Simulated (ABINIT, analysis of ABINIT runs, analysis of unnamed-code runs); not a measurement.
## Al-H pair in Si: local vibrational mode against experiment (ABINIT)

Aim: the local vibrational mode of the Al-H pair in Si, to be set beside the measurement. Set-up: PBE, JTH 2.0 PBE, cutoffs x 1.3, 64-site cell, PBE lattice, k: the zone centre alone. The model is a cell of 64 host atoms with Al put on another atom's site and H put in between. The frequencies come from force constants among the defect atom and its neighbours, with the masses of the isotopes named. This set-up takes another basis size than the usual one.

**The experiment.** Si-H stretch, 1H: 2201 cm⁻¹, by IR absorption (quoted in “Local vibrational modes of impurities in silicon”, 2008, M.D. McCluskey, quoting earlier work (1987)). The calculation is set beside it at the end.

Method: ABINIT plane-wave DFT, PBE, JTH 2.0 PBE potentials; relaxation of all atoms of a defect supercell, in ABINIT 10.8.3.

## 1. The starting structure

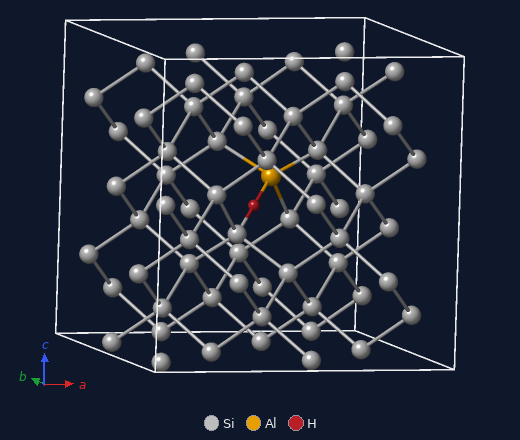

The starting structure, seen slightly off an axis (silicon light grey, aluminium orange, hydrogen red). Bonds to atoms that aren't drawn are left out.

The cell holds 65 atoms: 63 Si, 1 Al and 1 H. Its edges and angles: a = 10.936 Å, b = 10.936 Å, c = 10.936 Å, α = 90.0°, β = 90.0°, γ = 90.0°. It derives from Si (space group Fd-3m). Nearest the centre at fractional (0.346, 0.346, 0.346): H65 at 0.55 Å, Al8 at 1.02 Å, Si4 at 2.07 Å, Si27 at 2.61 Å, Si49 at 2.61 Å, Si42 at 2.62 Å, Si5 at 3.42 Å, Si6 at 3.42 Å.

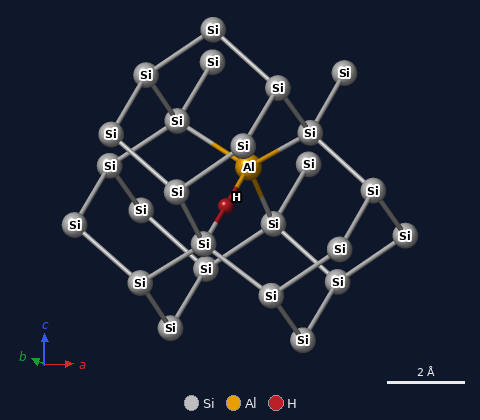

The atoms within 5 Å of the centre.

The host's primitive cell comes from a first run (ABINIT plane-wave DFT, PBE, JTH 2.0 PBE potentials; relaxation of cell and atoms of a defect-free cell): vectors of 3.867, 3.867 and 3.867 Å. That is 20.44 Å³ an atom, 2.1 % over the diffraction cell's volume. The supercell is built on it.

## 2. Relaxation, charge 0

Every later number rests on the structure around the defect, so the atoms are relaxed at the host's lattice first.

File run.abi:

```
# Al-H pair in Si
acell 3*1.0 Angstrom
rprim
    10.936150631    0.000000000    0.000000000
     0.000000000   10.936150631    0.000000000
     0.000000000    0.000000000   10.936150631
natom 65
ntypat 3
znucl 14 13 1
typat 1 1 1 1 1 1 1 2 1 1 1 1 1 1 1 1 1 1 1 1 1 1 1 1 1 1 1 1 1 1 1 1 1 1 1 1 1 1 1 1 1 1 1 1 1 1 1 1 1 1 1 1 1 1 1 1 1 1 1 1 1 1 1 1 3
xred
    -0.001243346    0.000965403    0.249069093
    -0.000252604    0.251546142   -0.000943470
     0.248616736   -0.001025092    0.000616658
     0.236933688    0.237110230    0.235006627
     0.126802559    0.124852683    0.375271254
     0.126368631    0.373788766    0.124934732
     0.374368449    0.125650124    0.123411610
     0.399322758    0.400494680    0.398780873
    -0.000815815   -0.000544843    0.748456597
    -0.000021062    0.251717073    0.499370941
     0.248907548   -0.001109881    0.500958755
     0.248215330    0.249670075    0.750224943
     0.124867924    0.123948760    0.873509380
     0.125308763    0.376563331    0.625897307
     0.373893565    0.123779075    0.624206500
     0.374471994    0.373522775    0.874060046
    -0.001752268    0.499488236    0.250110248
    -0.000534164    0.750451931    0.001689653
     0.249086213    0.501345295   -0.000836465
     0.249991088    0.750835376    0.251626827
     0.123932859    0.624309099    0.376314673
     0.126014917    0.874008725    0.123845957
     0.374837684    0.623241599    0.125475580
     0.375726799    0.873420010    0.374434408
     0.001370069    0.499756481    0.751186637
     0.001630931    0.749571183    0.500707587
     0.249557892    0.501074034    0.498587381
     0.250341777    0.748209177    0.749856328
     0.124302492    0.626366274    0.875995629
     0.123645018    0.874901189    0.626224239
     0.375206708    0.623540569    0.623917488
     0.376624856    0.875031041    0.875838677
     0.500225245   -0.001786530    0.249680511
     0.499227552    0.248489222   -0.000682182
     0.748678771   -0.000070322    0.001262501
     0.750251634    0.251620623    0.249190827
     0.623205203    0.124789218    0.374719333
     0.624648937    0.375255301    0.123223465
     0.874449442    0.126743945    0.124993778
     0.875022881    0.376438419    0.373870874
     0.501514283    0.000997859    0.749763943
     0.501125243    0.248694000    0.499389518
     0.750831870    0.001628318    0.499967262
     0.750915353    0.249840290    0.748424843
     0.625508510    0.124774874    0.876742193
     0.625298169    0.375308823    0.626777701
     0.874889250    0.124937581    0.623175627
     0.875069717    0.373516621    0.876067345
     0.499931815    0.499043677    0.248442664
     0.500352514    0.751526747   -0.000943015
     0.749500730    0.498706108    0.001192087
     0.750470058    0.750570619    0.248327296
     0.625660579    0.623376456    0.375521764
     0.625369400    0.873245974    0.124637461
     0.874585159    0.626712713    0.125488895
     0.873583294    0.876149828    0.375123849
     0.498913132    0.501166514    0.750895801
     0.500274837    0.748903435    0.501437536
     0.751720265    0.499893238    0.500611382
     0.749230876    0.748627305    0.749067983
     0.625138842    0.624677411    0.873205241
     0.624577007    0.875238137    0.623236802
     0.874062842    0.624356500    0.626432529
     0.874841530    0.876411519    0.873848045
     0.317350356    0.317793422    0.315609506
pseudos "Si.xml, Al.xml, H.xml"
ecut 29.9
pawecutdg 59.8
kptopt 0
nkpt 1
kpt 0 0 0
nsym 1
chkprim 0
maxnsym 12000
nband 136
occopt 3
tsmear 0.01 eV
nstep 100
diemac 4.0
tolrff 0.02
ionmov 22
ntime 70
tolmxf 1.9e-04
paral_kgb 1
npband 4
npfft 1
np_spkpt 1
bandpp 34
wfoptalg 114
iomode 3
prtwf 0
prteig 0
prtebands 0
prtden 0
```

Started as:

```
> OMP_NUM_THREADS=1 mpirun -n 4 abinit run.abi > run.log
```

Numbers of over 12 decimals in the logs are rounded to 6 here.

The program printed:

```text
Symmetries : space group P1 (#  1); Bravais aP (primitive triclinic)
================================================================================
 Values of the parameters that define the memory need of the present run
     intxc =       0    ionmov =      22      iscf =      17    lmnmax =       8
     lnmax =       4     mgfft =     108  mpssoang =       2    mqgrid =    7195
     natom =      65  nloc_mem =       2    nspden =       1   nspinor =       1
    nsppol =       1      nsym =       1    n1xccc =       1    ntypat =       3
    occopt =       3   xclevel =       2
-    mband =         136        mffmem =           1         mkmem =           1
       mpw =        8612          nfft =     1259712          nkpt =           1
Pmy_natom=        17
 PAW method is used; the additional fine FFT grid is defined by:
   mgfftf=       144    nfftf =   2985984
================================================================================
  Rough estimation (10% accuracy) of disk space for files :
_ WF disk file :     17.874 Mbytes ; DEN or POT disk file :     22.783 Mbytes.
================================================================================

--------------------------------------------------------------------------------
------------- Echo of variables that govern the present computation ------------
--------------------------------------------------------------------------------
-
- outvars: echo of selected default values
-   iomode0 =  0 , fftalg0 =312 , wfoptalg0 = 10
-
- outvars: echo of global parameters not present in the input file
-  max_nthreads =    1
-
 -outvars: echo values of preprocessed input variables --------
-          iomode           3
            acell      1.8897261259E+00  1.8897261259E+00  1.8897261259E+00 Bohr
              amu      2.80855000E+01  2.69815390E+01  1.00794000E+00
           bandpp          34
          chkprim           0
     densfor_pred           6
           diemac      4.00000000E+00
             ecut      2.99000000E+01 Hartree
-          fftalg         312
           ionmov          22
           istwfk        2
              ixc     -101130
           kptopt           0
          maxnsym    ***
            natom          65
            nband         136
            ngfft         108     108     108
          ngfftdg         144     144     144
             nkpt           1
-          npband           4
            nstep         100
             nsym           1
            ntime          70
           ntypat           3
              occ      2.000000  2.000000  2.000000  2.000000  2.000000  2.000000
                       2.000000  2.000000  2.000000  2.000000  2.000000  2.000000
                       2.000000  2.000000  2.000000  2.000000  2.000000  2.000000
                       2.000000  2.000000  2.000000  2.000000  2.000000  2.000000
                       2.000000  2.000000  2.000000  2.000000  2.000000  2.000000
                       2.000000  2.000000  2.000000  2.000000  2.000000  2.000000
                       2.000000  2.000000  2.000000  2.000000  2.000000  2.000000
                       2.000000  2.000000  2.000000  2.000000  2.000000  2.000000
                       2.000000  2.000000  2.000000  2.000000  2.000000  2.000000
                       2.000000  2.000000  2.000000  2.000000  2.000000  2.000000
                       2.000000  2.000000  2.000000  2.000000  2.000000  2.000000
                       2.000000  2.000000  2.000000  2.000000  2.000000  2.000000
                       2.000000  2.000000  2.000000  2.000000  2.000000  2.000000
                       2.000000  2.000000  2.000000  2.000000  2.000000  2.000000
                       2.000000  2.000000  2.000000  2.000000  2.000000  2.000000
                       2.000000  2.000000  2.000000  2.000000  2.000000  2.000000
                       2.000000  2.000000  2.000000  2.000000  2.000000  2.000000
[...]
0.000000  0.000000  0.000000  0.000000
           occopt           3
        optforces           1
        paral_kgb           1
        pawecutdg      5.98000000E+01 Hartree
           prtden           0
        prtebands           0
           prteig           0
            prtwf           0
            rprim      1.0936150631E+01  0.0000000000E+00  0.0000000000E+00
                       0.0000000000E+00  1.0936150631E+01  0.0000000000E+00
                       0.0000000000E+00  0.0000000000E+00  1.0936150631E+01
          spgroup           1
           tolmxf      1.90000000E-04
           tolrff      2.00000000E-02
           tsmear      3.67493222E-04 Hartree
            typat      1  1  1  1  1  1  1  2  1  1  1  1  1  1  1  1  1  1  1  1
                       1  1  1  1  1  1  1  1  1  1  1  1  1  1  1  1  1  1  1  1
                       1  1  1  1  1  1  1  1  1  1  1  1  1  1  1  1  1  1  1  1
                       1  1  1  1  3
           useylm           1
         wfoptalg         114
           xangst     -1.3597419142E-02  1.0557792628E-02  2.7238571186E+00
                      -2.7625153940E-03  2.7509464996E+00 -1.0317930036E-02
                       2.7189100743E+00 -1.1210560523E-02  6.7438647758E-03
                       2.5911425015E+00  2.5930731914E+00  2.5700678722E+00
                       1.3867318856E+00  1.3654077480E+00  4.1040229612E+00
                       1.3819863836E+00  4.0878102492E+00  1.3663050482E+00
                       4.0941497498E+00  1.3741286829E+00  1.3496479566E+00
                       4.3670538319E+00  4.3798701474E+00  4.3611276959E+00
                      -8.9218757270E-03 -5.9584851182E-03  8.1852340856E+00
                      -2.3033720459E-04  2.7528158267E+00  5.4611958315E+00
                       2.7220904381E+00 -1.2137825798E-02  5.4785604046E+00
                       2.7145202378E+00  2.7304295483E+00  8.2045729838E+00
                       1.3655744258E+00  1.3555223099E+00  9.5528301573E+00
                       1.3703955076E+00  4.1181533099E+00  6.8449072289E+00
                       4.0889563468E+00  1.3536666092E+00  6.8264163088E+00
[...]
xcart     -2.5695398198E-02  1.9951336560E-02  5.1473439602E+00
[...]
xred     -1.2433460000E-03  9.6540300000E-04  2.4906909300E-01
[...]
znucl       14.00000   13.00000    1.00000

================================================================================

 chkinp: Checking input parameters for consistency.

================================================================================
[...]
cartesian coordinates (angstrom) at end:
[...]
cartesian forces (hartree/bohr) at end:
[...]
frms,max,avg= 4.4257017E-05 1.3516606E-04  -2.639E-07 -3.596E-07 -1.685E-07 h/b

 cartesian forces (eV/Angstrom) at end:
[...]
frms,max,avg= 2.2757873E-03 6.9505185E-03  -1.357E-05 -1.849E-05 -8.663E-06 e/A
 length scales=  1.889726125908  1.889726125908  1.889726125908 bohr
              =  1.000000000000  1.000000000000  1.000000000000 angstroms
 Fermi (or HOMO) energy (hartree) =   0.20314   Average Vxc (hartree)=  -0.34407
 Eigenvalues (hartree) for nkpt=   1  k points:
 kpt#   1, nband=136, wtk=  1.00000, kpt=  0.0000  0.0000  0.0000 (reduced coord)
[...]
occupation numbers for kpt#   1
[...]
2.00000    2.00000    2.00000    2.00000    2.00000    2.00000    2.00000    2.00000
   2.00000    2.00000    2.00000    2.00000    2.00000    2.00000    2.00000    2.00000
   2.00000    2.00000    2.00000    2.00000    2.00000    2.00000    2.00000    2.00000
   2.00000    2.00000    2.00000    2.00000    2.00000    2.00000    2.00000    2.00000
   2.00000    2.00000    2.00000    2.00000    2.00000    2.00000    2.00000    2.00000
   2.00000    2.00000    2.00000    2.00000    2.00000    2.00000    2.00000    2.00000
   2.00000    2.00000    2.00000    2.00000    2.00000    2.00000    2.00000    2.00000
   0.00000    0.00000    0.00000    0.00000    0.00000    0.00000    0.00000    0.00000

iteration_state     : {dtset: 1, itime: 12, icycle: 1, }
comment             : Components of total free energy in Hartree
kinetic             :  9.67227258953604E+01
hartree             :  1.86518268639068E+01
xc                  : -1.51809644151780E+02
Ewald energy        : -2.65129130392352E+02
psp_core            :  8.54965701483753E+00
local_psp           : -7.72694066363583E+01
PAW spherical_terms :  1.16722600505352E+02
internal            : -2.53561370901033E+02
'-kT*entropy'       :  2.01639066418455E-15
total_energy        : -2.53561370901033E+02
total_energy_eV     : -6.89975640064846E+03

iteration_state     : {dtset: 1, itime: 12, icycle: 1, }
comment             : '"Double-counting" decomposition of free energy'
band_energy         :  1.64620218654370E+00
Ewald energy        : -2.65129130392352E+02
psp_core            :  8.54965701483753E+00
xc_dc               : -6.17787231483149E+01
PAW spherical_terms :  6.31506191304315E+01
internal            : -2.53561375208854E+02
'-kT*entropy'       :  2.01639066418455E-15
total_energy_dc     : -2.53561375208854E+02
total_energy_dc_eV  : -6.89975651787024E+03

iteration_state     : {dtset: 1, itime: 12, icycle: 1, }
comment             : 'Components of total free energy, including PAW core contributions'
Total energy        : -1.85153755810890E+04
Total energy DC     : -1.85153755853968E+04
Total energy (eV)   : -5.03829036426418E+05
Total energy DC (eV): -5.03829036543639E+05

 rms coord change=  2.5593E-03   atom, delta coord (reduced):
[...]
59       -0.002229029231      0.000098575525     -0.000593651662
    60        0.000581232334      0.001291239816      0.000741691949
    61       -0.000421597414      0.000154120778      0.001428664880
    62        0.000203972475     -0.000436864771      0.001499187124
    63        0.000677376288      0.000491244222     -0.001617459212
    64        0.000034058992     -0.001493705915      0.001013470027
    65       -0.006108560274     -0.006840792267     -0.007715098288

 Cartesian components of stress tensor (hartree/bohr^3)
  sigma(1 1)= -5.80388051E-05  sigma(3 2)= -3.04601744E-06
  sigma(2 2)= -5.80634415E-05  sigma(3 1)= -3.11360210E-06
  sigma(3 3)= -5.82926138E-05  sigma(2 1)= -2.83097086E-06

-Cartesian components of stress tensor (GPa)         [Pressure=  1.7103E+00 GPa]
- sigma(1 1)= -1.70756060E+00  sigma(3 2)= -8.96169272E-02
- sigma(2 2)= -1.70828543E+00  sigma(3 1)= -9.16053363E-02
- sigma(3 3)= -1.71502791E+00  sigma(2 1)= -8.32900383E-02

== END DATASET(S) ==============================================================
================================================================================

 -outvars: echo values of variables after computation  --------
-          iomode           3
            acell      1.8897261259E+00  1.8897261259E+00  1.8897261259E+00 Bohr
              amu      2.80855000E+01  2.69815390E+01  1.00794000E+00
           bandpp          34
          chkprim           0
     densfor_pred           6
           diemac      4.00000000E+00
             ecut      2.99000000E+01 Hartree
           etotal     -2.5356137521E+02
            fcart     -3.1818526189E-05 -6.1890644844E-05 -3.1180203789E-05
[...]
-          fftalg         312
           ionmov          22
           istwfk        2
              ixc     -101130
           kptopt           0
          maxnsym    ***
            natom          65
            nband         136
            ngfft         108     108     108
          ngfftdg         144     144     144
             nkpt           1
-          npband           4
            nstep         100
             nsym           1
            ntime          70
           ntypat           3
              occ      2.000000  2.000000  2.000000  2.000000  2.000000  2.000000
[...]
2.000000  2.000000  2.000000  2.000000  2.000000  2.000000
                       2.000000  2.000000  2.000000  2.000000  2.000000  2.000000
                       2.000000  2.000000  2.000000  2.000000  2.000000  2.000000
                       2.000000  2.000000  2.000000  2.000000  2.000000  2.000000
                       2.000000  2.000000  2.000000  2.000000  2.000000  2.000000
                       2.000000  2.000000  2.000000  2.000000  2.000000  2.000000
                       2.000000  2.000000  2.000000  2.000000  2.000000  2.000000
                       2.000000  2.000000  0.000000  0.000000  0.000000  0.000000
                       0.000000  0.000000  0.000000  0.000000
           occopt           3
        optforces           1
        paral_kgb           1
        pawecutdg      5.98000000E+01 Hartree
           prtden           0
        prtebands           0
           prteig           0
            prtwf           0
            rprim      1.0936150631E+01  0.0000000000E+00  0.0000000000E+00
[...]
spgroup           1
           strten     -5.8038805138E-05 -5.8063441458E-05 -5.8292613832E-05
[...]
tolmxf      1.90000000E-04
           tolrff      2.00000000E-02
           tsmear      3.67493222E-04 Hartree
            typat      1  1  1  1  1  1  1  2  1  1  1  1  1  1  1  1  1  1  1  1
                       1  1  1  1  1  1  1  1  1  1  1  1  1  1  1  1  1  1  1  1
                       1  1  1  1  1  1  1  1  1  1  1  1  1  1  1  1  1  1  1  1
                       1  1  1  1  3
           useylm           1
         wfoptalg         114
           xangst     -2.0833959382E-02 -2.0673712594E-02  2.7268159408E+00
[...]
xcart     -3.9370477350E-02 -3.9067654809E-02  5.1529353238E+00
[...]
xred     -1.9050541717E-03 -1.8904012291E-03  2.4933964726E-01
[...]
4.9996530794E-01  7.4953549883E-01  4.9991833696E-01
                       7.4949123577E-01  4.9999181352E-01  5.0001773034E-01
                       7.4981210833E-01  7.4991854482E-01  7.4980967495E-01
                       6.2471724459E-01  6.2483153178E-01  8.7463390588E-01
                       6.2478097948E-01  8.7480127223E-01  6.2473598912E-01
                       8.7474021829E-01  6.2484774422E-01  6.2481506979E-01
                       8.7487558899E-01  8.7491781308E-01  8.7486151503E-01
                       3.1124179573E-01  3.1095262973E-01  3.0789440771E-01
            znucl       14.00000   13.00000    1.00000

================================================================================
[key lines of the parts left out:]
pressure_GPa:   1.7103E+00
```

Wall time 31 min (4 MPI ranks of Arm Neoverse V1, shared host); peak memory 4.8 GiB.

The steps of the relaxation:

```csv
step,energy less that of the first step (eV)
0,0.0000
1,-0.2106
2,-0.6724
3,-0.7201
4,-0.7341
5,-0.7394
6,-0.7409
7,-0.7425
8,-0.7428
9,-0.7432
10,-0.7434
11,-0.7436
```

The atoms that moved most (Å):

```csv
atom,dx,dy,dz,length
Si27,-0.072,0.073,0.099,0.142
Si49,0.087,0.096,-0.056,0.141
Si42,0.071,-0.062,0.091,0.131
H65,-0.067,-0.075,-0.084,0.131
Si4,-0.064,-0.067,-0.046,0.103
Si6,-0.069,0.032,-0.053,0.093
Si5,-0.069,-0.048,0.019,0.087
Si7,0.026,-0.061,-0.038,0.076
```

The atoms nearest to the centre after the run:

```csv
atom,distance (Å)
H65,0.677
Al8,1.034
Si4,2.174
Si42,2.745
Si27,2.745
Si49,2.747
Si5,3.501
Si6,3.506
Si7,3.507
```

Neighbours of the added atoms: H65: Si4 1.50, Al8 1.71, Si7 3.02 Å.

(Continued in part 2 of 2.)

[Logs are printed without paths, hosts, clocks, repeated set-up lines and the standing remarks that a program may print on its own settings, such as how far it seeks lower states.]

[Hosts, paths, dates, database ids (printed as entryN), source tags and the programs' standing remarks are cut or masked in the printed files.]

[For some hosts the program warned that the k-mesh of the response run may be too coarse for force constants and the static dielectric constant; such warnings are not shown here.]
